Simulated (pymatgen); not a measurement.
# Ca₃GeO seen with X-rays and with neutrons

Ca₃GeO (space group Imma, No. 74); a = 6.661 Å, b = 9.424 Å and c = 6.691 Å (computed by DFT). Both patterns were computed from this one structure by kinematic theory, for Cu Kα radiation (1.5418 Å) and neutrons of 2.52 Å (nuclear scattering alone). The axis Q = 4π sin θ/λ doesn’t depend on the wavelength, so lines of the same planes stand at the same place.

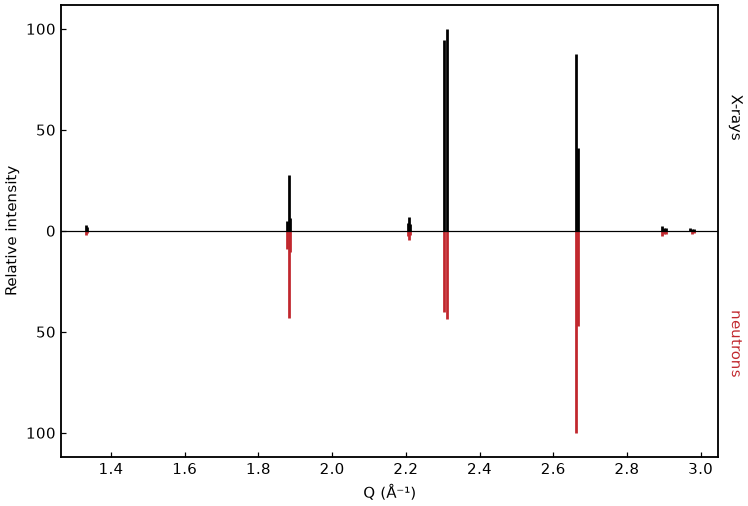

In the range that both cover, (220) (d = 2.720 Å) is the strongest line with X-rays and (202) (d = 2.360 Å) with neutrons. (220) goes from 100 % with X-rays to 44 % with neutrons. X-rays scatter from electrons, so Ge with 32 of them outweighs O with 8, and the atoms' scattering falls off towards high Q. Neutrons scatter from nuclei, without such a fall-off, and with scattering lengths that have nothing to do with the number of electrons: 8.2 fm for Ge, 4.7 fm for Ca and 5.8 fm for O. The X-ray pattern was computed with B factors of 0.8 to 1.2 Å², the neutron pattern with the atoms at rest. Both patterns are scaled to their strongest line in the range shown; lines under about 0.5 % are missing. Whether Ca₃GeO takes this structure at room conditions isn't tested here.

Measured cost of the runs behind these results (pymatgen, Ca3GeO), all on 1 thread of Arm Neoverse V2, shared host:

| run | wall time |
| --- | --- |
| X-ray powder pattern | 1.2 s |
| neutron powder pattern | 1.2 s |
